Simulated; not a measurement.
# Which axis? Three views of Sc₂Al

Sc₂Al (space group P6₃/mmc, No. 194), a = 4.889 Å and c = 6.167 Å. This is the relaxed structure, by r²SCAN.

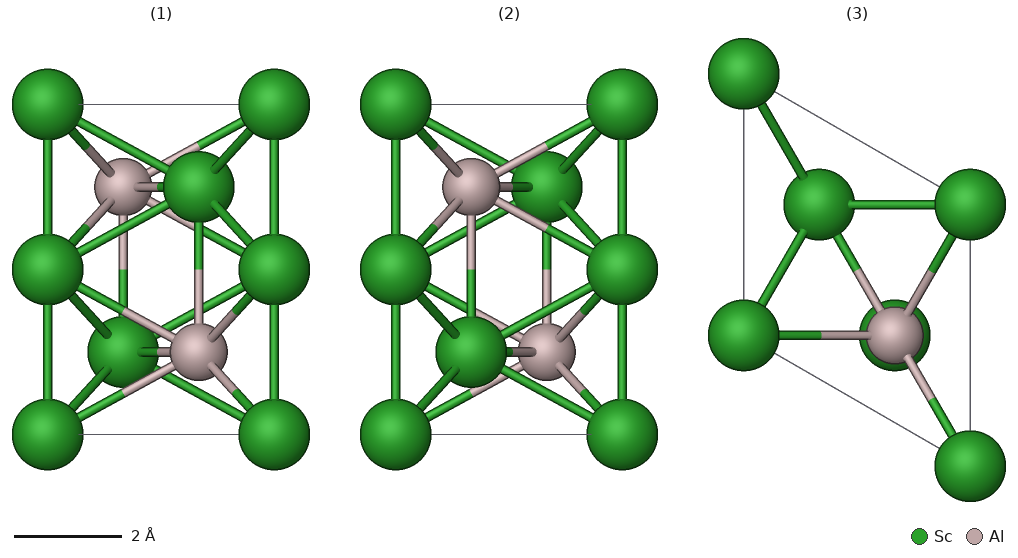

**Which panel looks down c?** Panel (3). Down c the outline of a hexagonal cell is a rhombus with angles of 60° and 120°, 4.89 Å on a side. The other two show rectangles of 4.23 by 6.17 Å, since a and b make an angle of 120° and so one of them is seen foreshortened.

Atoms that lie behind one another merge in such a view: the 16 balls drawn show at 10 places down a, 10 places down b and 6 places down c.

Whether Sc₂Al takes this structure at room conditions isn't tested here.

Cost of the run (cell relaxation, r2SCAN, Sc2Al, 6 atoms, k-mesh 9×9×6, cutoff 500 eV): 26 s of wall time on 4 threads of Arm Neoverse V1, shared host.
